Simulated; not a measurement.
# Al₁₆Cl: geometry relaxation (part 1 of 2)

The run: geometry relaxation of Al₁₆Cl (slab, 17 atoms in the cell). Method and program: DFT PBE, scalar-relativistic, plane waves, PAW, PAW set soft_1, no spin polarisation.

The structure derives from an entry of the Crystallography Open Database. The input holds or restrains some coordinates. Forces given for the steps count only the free coordinates.

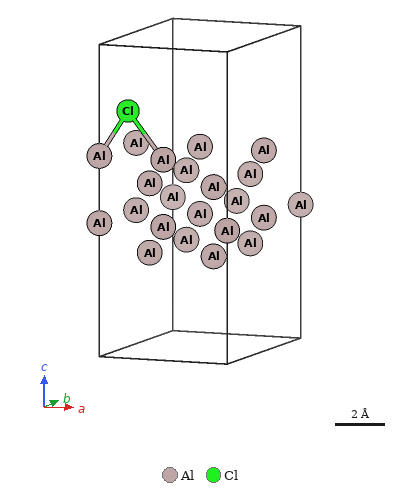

Figure 1. The starting structure (ball-and-stick view of the cell of the calculation, with the vacuum cut short, seen slightly off an axis). An atom can appear more than once, as a periodic image.

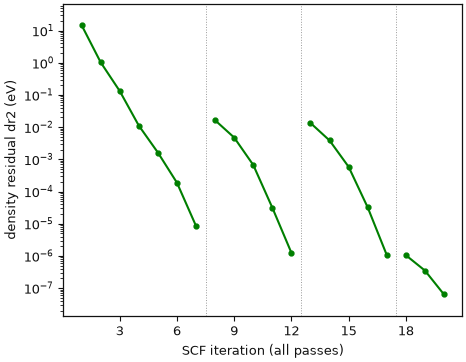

Figure 2. Convergence of the self-consistent field: density residual dr2 against the SCF iteration. The dotted lines part the SCF passes of the relaxation: geometry steps, rejected trials and re-solves on a re-selected basis. The passes take 7, 5, 5 and 3 iterations.

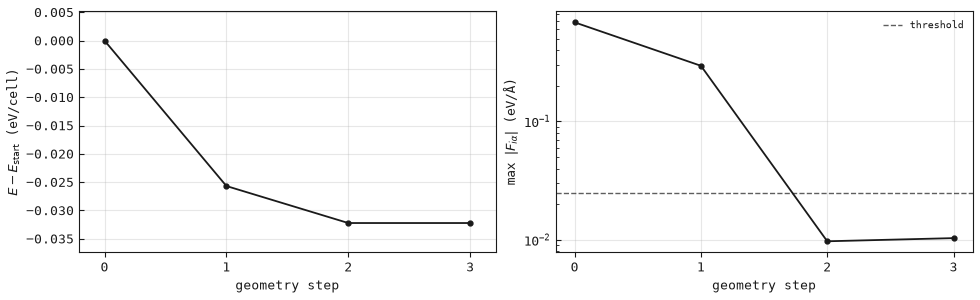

Figure 3. Progress of the restrained relaxation, step by step (the first geometry is step 0 here and step 1 in the log).

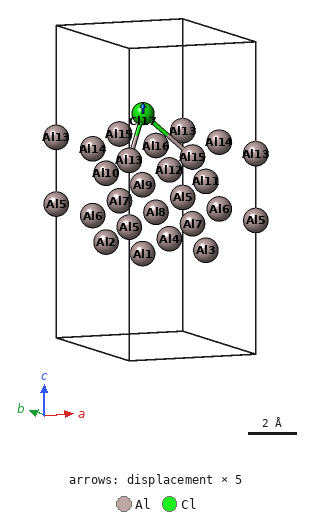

Figure 4. The starting structure with the displacements as blue arrows, magnified 5 times (ball-and-stick view of the cell of the calculation, with the vacuum cut short, seen slightly off an axis). Cl17 moves most: 0.10 Å. Al stays in place. The cell doesn't change. Among the contacts that change: Al13–Cl17 2.211 → 2.294 Å, Al15–Cl17 2.758 → 2.825 Å. Among the angles that change: Al13–Cl17–Al15 69.2° → 66.9°. After 3 geometry steps the energy has fallen by 32.2 meV per cell of the calculation. Largest force component: 0.69 eV/Å at the start, 0.01 eV/Å at the end. (Atoms are counted from 1 in the order of the input.)

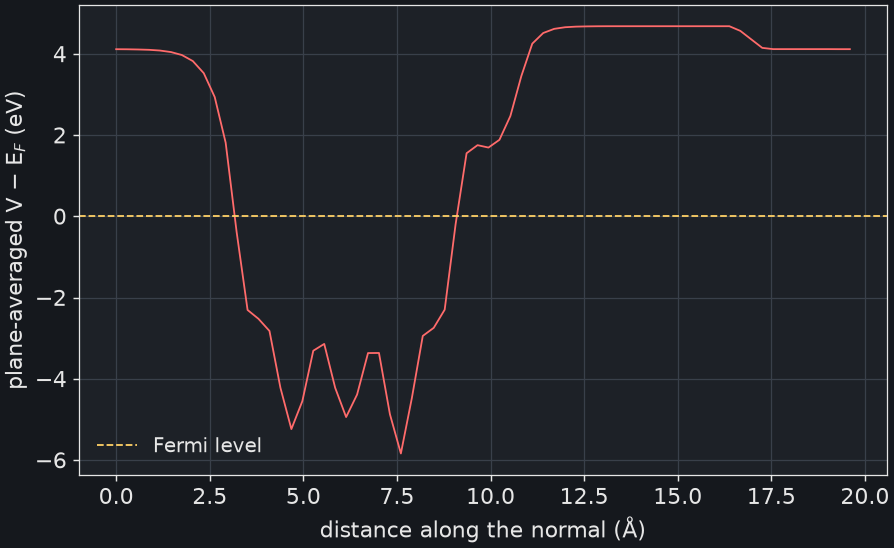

Figure 5. Plane average of the electrostatic potential energy of an electron across the cell, from the Fermi level. The vacuum level lies 4.68 eV above the Fermi level on the upper side and 4.12 eV on the lower.

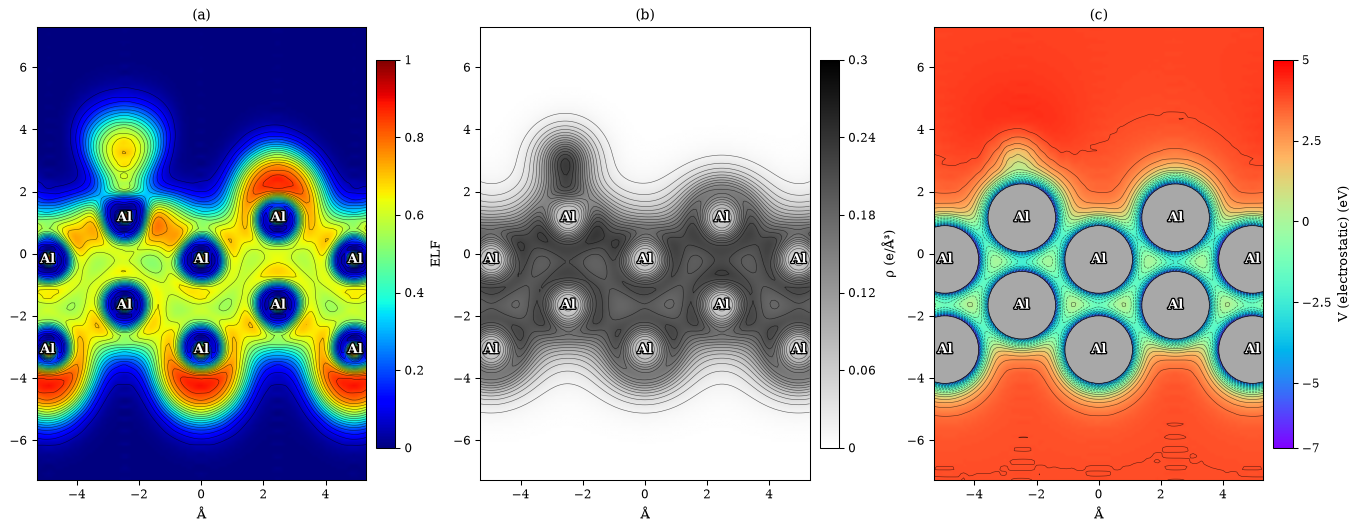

Figure 6. (a) ELF; (b) valence charge density (pseudo); (c) electrostatic potential energy of an electron on the (110) plane of the calculation cell, a cut from vacuum to vacuum. Grey discs, where drawn, cover atomic cores. The section cuts through Al sites. The density dies away to nearly zero in the vacuum. In a PAW calculation such maps are meaningful between the atoms, not at the nuclei.

The input that produced these results follows, with the program's output.

**The input**
```yaml
crystal:
  lattice:
    - [5.7135165838, 0.0, 0.0]
    - [0.0, 8.0801326417, 0.0]
    - [0.0, 0.0, 19.7432787023]
  atoms:
    - { symbol: Al, position: [0.25, 0.25, 0.2026005944] }
    - { symbol: Al, position: [0.25, 0.75, 0.2026005944] }
    - { symbol: Al, position: [0.75, 0.25, 0.2026005944] }
    - { symbol: Al, position: [0.75, 0.75, 0.2026005944] }
    - { symbol: Al, position: [0.0, 0.0, 0.2749482104] }
    - { symbol: Al, position: [0.0, 0.5, 0.2749482104] }
    - { symbol: Al, position: [0.5, 0.0, 0.2749482104] }
    - { symbol: Al, position: [0.5, 0.5, 0.2749482104] }
    - { symbol: Al, position: [0.25, 0.25, 0.3495466405] }
    - { symbol: Al, position: [0.25, 0.75, 0.3495466405] }
    - { symbol: Al, position: [0.75, 0.25, 0.3495466405] }
    - { symbol: Al, position: [0.75, 0.75, 0.3495466405] }
    - { symbol: Al, position: [0.0, 0.0, 0.4175232912] }
    - { symbol: Al, position: [0.0, 0.5, 0.4175232912] }
    - { symbol: Al, position: [0.5, 0.0, 0.4175232912] }
    - { symbol: Al, position: [0.5, 0.5, 0.4175232912] }
    - { symbol: Cl, position: [0.1666666667, 0.1, 0.5099207874] }
basis:
  ecutwfc: 420
kpoints:
  mp_grid: { grid: [5, 4, 1] }
hamiltonian:
  xc: pbe
  pseudopotentials: { kind: paw, paw: { folder: soft_1 } }
scf:
  occupations: { method: gaussian, width: 0.1 }
output:
  forces: true
  eigenvalues: true
  write_density: true
  write_potential: true
  elf: true
  volumetric_format: npy
relax:
  adjacent_minimum: "off"
  f_tol: 0.025
  max_steps: 16
  constraints:
    - { sites: [0, 1, 2, 3, 4, 5, 6, 7, 8, 9, 10, 11, 12, 13, 14, 15] }
    - { sites: [16], fix: xy }
efield:
  axis: 3
  dipole_correction: true
  ramp_width: 0.04
```

Launched with:
```bash
dft run input.yaml --threads 2 --pin off --max-ram 6144MiB --backend cpu --events-out ev --progress --plain --runs-dir out
```

**Output**
```
Engine: dft, x86_64-unknown-linux-gnu
Pseudopotentials: kind: paw
Pseudopotential: Al, paw, valence charge 3, recommended cutoff 420 eV (normal), [file]
Pseudopotential: Cl, paw, valence charge 7, recommended cutoff 420 eV (normal), [file]
Functional definition: PBE
  parameter kappa = 0.804
  parameter beta = 0.06672455060314922
  exchange = pbe_x(kappa = kappa, mu = beta*pi^2/3)
  correlation = pbe_c(beta = beta)
Crystal: 17 atoms, lattice volume = 911.468 Å³
Basis set: ecut = 420 eV, 17897 PW (Γ), exchange–correlation on 80×120×270 points (8 copies of the dense FFT grid, shifted against one another)
Bands: 45, of which v1, the nominal top of the filled ones, is band 28 counted from 1 (27 counted from 0)
Symmetry: 1 space group operations
Space group: P1 (ITA 1), of the structure as read, at distance tolerance 9.7e-5 Å
k-points: 11 of 20 (time reversal used)
Non-local potential: Al, projectors of the file, l = 0: 2, l = 1: 2, l = 2: 1
Non-local potential: Cl, projectors of the file, l = 0: 2, l = 1: 2, l = 2: 1
PAW form: soft (Blöchl's): semilocal exchange-correlation on the pseudo side does not see the compensation charge
PAW one-centre angular grid: Al, 110 points (default); XC on 64 Gauss nodes
PAW one-centre angular grid: Cl, 110 points (default); XC on 64 Gauss nodes
Initial density: superposition of atomic densities (neutral atoms: chi_scale 0, normalization atom)
Initial wavefunctions: pseudopotential atomic-orbital guess
Functional: x = pbe(κ = 0.804, μ = 0.2195149727645171), c = pbe(β = 0.06672455060314922)
SCF iter   1: F=—  HF=-9679.068004 eV  |F-HF|=—  |Δ(HF+E_count)|=         —  Δρ=1.70e-2  dr2=1.49e1  ethr=3.10e-3  p=-0.000 e·Å  D=-1.36e-7 V/Å  ΔV_dip=0.00 eV  dr2_dipole=1.36e-1  V_vac-E_F(+/−)=6.20/6.20 eV  ⟨swp⟩=9.1  Hψ=2976  notcnv=0
efield: sawtooth ramp at fractional position 0.8363 (placed from the atoms, in the widest stretch of the axis that holds none; the zero of the levels goes with the place), width 0.0400; the density the first Hamiltonian is built on has a dipole p = -0.000 e·Å; the dipole correction subtracts the counter field D = -1.36e-7 V/Å, which shifts the + side's vacuum level by +0.00 eV against the − side's; the planar-averaged density in the ramp window peaks in size at 1.4e-7 e/Å³
preconditioner: auto → LDOS  [metal: Δε(μ)=0.031 eV  Ē_g=6.294 eV  σ=0.100 eV  W_gap=0.17  n_scr=84 (ndim 8)  ℏωp=9.0 eV  f_vac=0.505  D(μ)=9.60/eV (n_scr^D=36)  β→1.0]
SCF iter   2: F=—  HF=-9676.148021 eV  |F-HF|=—  |Δ(HF+E_count)|=    2.92e0  Δρ=8.13e-3  dr2=1.04e0  ethr=3.10e-3  p=-0.052 e·Å  D=-1.04e-2 V/Å  ΔV_dip=0.21 eV  dr2_dipole=4.07e-4  V_vac-E_F(+/−)=4.33/4.13 eV  ⟨swp⟩=3.5  Hψ=1129  notcnv=0  defer=101
SCF iter   3: F=—  HF=-9676.122665 eV  |F-HF|=—  |Δ(HF+E_count)|=   2.54e-2  Δρ=1.76e-3  dr2=1.33e-1  ethr=1.89e-3  p=-0.097 e·Å  D=-1.92e-2 V/Å  ΔV_dip=0.38 eV  dr2_dipole=2.37e-3  V_vac-E_F(+/−)=4.70/4.33 eV  ⟨swp⟩=2.6  Hψ=815  notcnv=0  defer=93
SCF iter   4: F=—  HF=-9676.103755 eV  |F-HF|=—  |Δ(HF+E_count)|=   1.89e-2  Δρ=6.75e-4  dr2=1.12e-2  ethr=2.41e-4  p=-0.088 e·Å  D=-1.75e-2 V/Å  ΔV_dip=0.35 eV  dr2_dipole=1.69e-5  V_vac-E_F(+/−)=4.51/4.17 eV  ⟨swp⟩=2.4  Hψ=780  notcnv=0  defer=87
SCF iter   5: F=—  HF=-9676.102039 eV  |F-HF|=—  |Δ(HF+E_count)|=   1.72e-3  Δρ=2.88e-4  dr2=1.63e-3  ethr=2.04e-5  p=-0.097 e·Å  D=-1.93e-2 V/Å  ΔV_dip=0.38 eV  dr2_dipole=1.60e-4  V_vac-E_F(+/−)=4.50/4.12 eV  ⟨swp⟩=2.5  Hψ=844  notcnv=0  defer=86
SCF iter   6: F=—  HF=-9676.101920 eV  |F-HF|=—  |Δ(HF+E_count)|=   1.19e-4  Δρ=7.72e-5  dr2=1.88e-4  ethr=2.96e-6  p=-0.095 e·Å  D=-1.89e-2 V/Å  ΔV_dip=0.37 eV  dr2_dipole=1.53e-5  V_vac-E_F(+/−)=4.49/4.11 eV  ⟨swp⟩=2.3  Hψ=693  notcnv=0  defer=86
SCF iter   7: F=-9676.101933 eV  HF=-9676.101933 eV  |F-HF|=4.74e-7  |Δ(HF+E_count)|=   1.35e-5  Δρ=1.95e-5  dr2=8.52e-6  ethr=2.84e-8  p=-0.096 e·Å  D=-1.90e-2 V/Å  ΔV_dip=0.37 eV  dr2_dipole=9.66e-8  V_vac-E_F(+/−)=4.48/4.11 eV  ⟨swp⟩=34.2  Hψ=6738  notcnv=0
SCF 1 converged in 7 iterations: F = -9676.101933 eV  dr2 = 8.52e-6
  greatest PAW one-centre occupation: 0.909 electrons in one spin orbital (limit 2), on the Cl atom at site 16 (counted from 0), in its partial waves of l = 0
relax step   1: F+E_penalty+E_count = -9676.10193282 eV  Δ(F+E_penalty+E_count) = +0.000e0 eV  max|allowed force component| = 6.863e-1 eV/Å  Δτ_max = 0.0000 Å  (7 SCF iters, dr2 threshold 1.56e-5 eV, accepted)
Initial density: handed on by an earlier stage of this run
Initial wavefunctions: those handed on with the density
iter 1 solved again at ethr=2.67e-5 eV; its pass at ethr=3.10e-3 eV (dr2=1.47e-2 eV) is discarded
SCF iter   1: F=—  HF=-9676.131519 eV  |F-HF|=—  |Δ(HF+E_count)|=         —  Δρ=7.33e-4  dr2=1.64e-2  ethr=2.67e-5  p=-0.096 e·Å  D=-1.90e-2 V/Å  ΔV_dip=0.37 eV  dr2_dipole=3.79e-3  V_vac-E_F(+/−)=4.49/4.12 eV  ⟨swp⟩=2.2  Hψ=1481  notcnv=0  defer=87
efield: sawtooth ramp at fractional position 0.8363 (handed on by an earlier solve), width 0.0400; the density the first Hamiltonian is built on has a dipole p = -0.096 e·Å; the dipole correction subtracts the counter field D = -1.90e-2 V/Å, which shifts the + side's vacuum level by +0.37 eV against the − side's; the planar-averaged density in the ramp window peaks in size at 2.0e-6 e/Å³
preconditioner: auto → LDOS  [metal: Δε(μ)=0.024 eV  Ē_g=6.085 eV  σ=0.100 eV  W_gap=0.13  n_scr=84 (ndim 8)  ℏωp=9.0 eV  f_vac=0.525  D(μ)=7.81/eV (n_scr^D=26)  β→1.0]
SCF iter   2: F=—  HF=-9676.129177 eV  |F-HF|=—  |Δ(HF+E_count)|=   2.34e-3  Δρ=5.67e-4  dr2=4.76e-3  ethr=2.67e-5  p=-0.123 e·Å  D=-2.44e-2 V/Å  ΔV_dip=0.48 eV  dr2_dipole=1.47e-5  V_vac-E_F(+/−)=4.60/4.11 eV  ⟨swp⟩=2.1  Hψ=706  notcnv=0  defer=87
SCF iter   3: F=—  HF=-9676.127798 eV  |F-HF|=—  |Δ(HF+E_count)|=   1.38e-3  Δρ=1.76e-4  dr2=6.70e-4  ethr=8.66e-6  p=-0.116 e·Å  D=-2.30e-2 V/Å  ΔV_dip=0.45 eV  dr2_dipole=9.52e-5  V_vac-E_F(+/−)=4.57/4.11 eV  ⟨swp⟩=2.7  Hψ=715  notcnv=0  defer=87
SCF iter   4: F=—  HF=-9676.127626 eV  |F-HF|=—  |Δ(HF+E_count)|=   1.72e-4  Δρ=3.42e-5  dr2=3.15e-5  ethr=1.22e-6  p=-0.120 e·Å  D=-2.37e-2 V/Å  ΔV_dip=0.47 eV  dr2_dipole=4.33e-6  V_vac-E_F(+/−)=4.58/4.11 eV  ⟨swp⟩=2.6  Hψ=754  notcnv=0  defer=87
SCF iter   5: F=-9676.127623 eV  HF=-9676.127623 eV  |F-HF|=1.65e-7  |Δ(HF+E_count)|=   3.01e-6  Δρ=7.63e-6  dr2=1.25e-6  ethr=5.35e-8  p=-0.121 e·Å  D=-2.39e-2 V/Å  ΔV_dip=0.47 eV  dr2_dipole=4.65e-8  V_vac-E_F(+/−)=4.59/4.11 eV  ⟨swp⟩=29.5  Hψ=5822  notcnv=0
SCF 2 converged in 5 iterations: F = -9676.127623 eV  dr2 = 1.25e-6
  Residual-converged pass: ⟨swp⟩=1.0  Hψ=539  notcnv=0  max |occ|·‖R‖ = 7.0e-9 eV (tolerance 1.0e-8 eV)  dr2=1.25e-6  dr2_onsite=1.12e-8  max |Δocc| = 1.1e-10
  greatest PAW one-centre occupation: 0.908 electrons in one spin orbital (limit 2), on the Cl atom at site 16 (counted from 0), in its partial waves of l = 0
relax step   2: F+E_penalty+E_count = -9676.12762283 eV  Δ(F+E_penalty+E_count) = -2.569e-2 eV  max|allowed force component| = 2.950e-1 eV/Å  Δτ_max = 0.0528 Å  (5 SCF iters, dr2 threshold 2.94e-5 eV, accepted)
SCF iter   1: F=—  HF=-9676.137517 eV  |F-HF|=—  |Δ(HF+E_count)|=         —  Δρ=6.52e-4  dr2=1.35e-2  ethr=2.39e-4  p=-0.121 e·Å  D=-2.39e-2 V/Å  ΔV_dip=0.47 eV  dr2_dipole=3.16e-3  V_vac-E_F(+/−)=4.59/4.12 eV  ⟨swp⟩=2.0  Hψ=989  notcnv=0  defer=84
efield: sawtooth ramp at fractional position 0.8363 (handed on by an earlier solve), width 0.0400; the density the first Hamiltonian is built on has a dipole p = -0.121 e·Å; the dipole correction subtracts the counter field D = -2.39e-2 V/Å, which shifts the + side's vacuum level by +0.47 eV against the − side's; the planar-averaged density in the ramp window peaks in size at 2.0e-6 e/Å³
preconditioner: auto → LDOS  [metal: Δε(μ)=0.023 eV  Ē_g=6.065 eV  σ=0.100 eV  W_gap=0.13  n_scr=84 (ndim 8)  ℏωp=9.0 eV  f_vac=0.525  D(μ)=7.79/eV (n_scr^D=26)  β→1.0]
SCF iter   2: F=—  HF=-9676.135503 eV  |F-HF|=—  |Δ(HF+E_count)|=   2.01e-3  Δρ=5.10e-4  dr2=3.87e-3  ethr=2.46e-5  p=-0.146 e·Å  D=-2.89e-2 V/Å  ΔV_dip=0.57 eV  dr2_dipole=4.18e-6  V_vac-E_F(+/−)=4.69/4.12 eV  ⟨swp⟩=2.5  Hψ=890  notcnv=0  defer=84
SCF iter   3: F=—  HF=-9676.134320 eV  |F-HF|=—  |Δ(HF+E_count)|=   1.18e-3  Δρ=1.70e-4  dr2=5.86e-4  ethr=7.04e-6  p=-0.140 e·Å  D=-2.77e-2 V/Å  ΔV_dip=0.55 eV  dr2_dipole=7.02e-5  V_vac-E_F(+/−)=4.67/4.12 eV  ⟨swp⟩=3.0  Hψ=780  notcnv=0  defer=84
SCF iter   4: F=—  HF=-9676.134165 eV  |F-HF|=—  |Δ(HF+E_count)|=   1.55e-4  Δρ=3.50e-5  dr2=3.21e-5  ethr=1.07e-6  p=-0.143 e·Å  D=-2.84e-2 V/Å  ΔV_dip=0.56 eV  dr2_dipole=3.51e-6  V_vac-E_F(+/−)=4.68/4.12 eV  ⟨swp⟩=2.1  Hψ=692  notcnv=0  defer=84
SCF iter   5: F=-9676.134160 eV  HF=-9676.134160 eV  |F-HF|=1.32e-7  |Δ(HF+E_count)|=   4.48e-6  Δρ=6.98e-6  dr2=1.06e-6  ethr=9.89e-9  p=-0.144 e·Å  D=-2.85e-2 V/Å  ΔV_dip=0.56 eV  dr2_dipole=3.70e-8  V_vac-E_F(+/−)=4.68/4.12 eV  ⟨swp⟩=28.4  Hψ=5802  notcnv=0
SCF 3 converged in 5 iterations: F = -9676.134160 eV  dr2 = 1.06e-6
  Residual-converged pass: ⟨swp⟩=1.0  Hψ=539  notcnv=0  max |occ|·‖R‖ = 6.8e-9 eV (tolerance 1.0e-8 eV)  dr2=1.06e-6  dr2_onsite=1.13e-8  max |Δocc| = 1.9e-10
```

The PBE relaxation behind this (17 atoms in its input) needed 66 s of wall time on 2 threads of Intel Xeon Platinum 8488C (Sapphire Rapids), with a peak memory of 1.2 GiB. The host was shared, so the time is rough. The program was a development build.
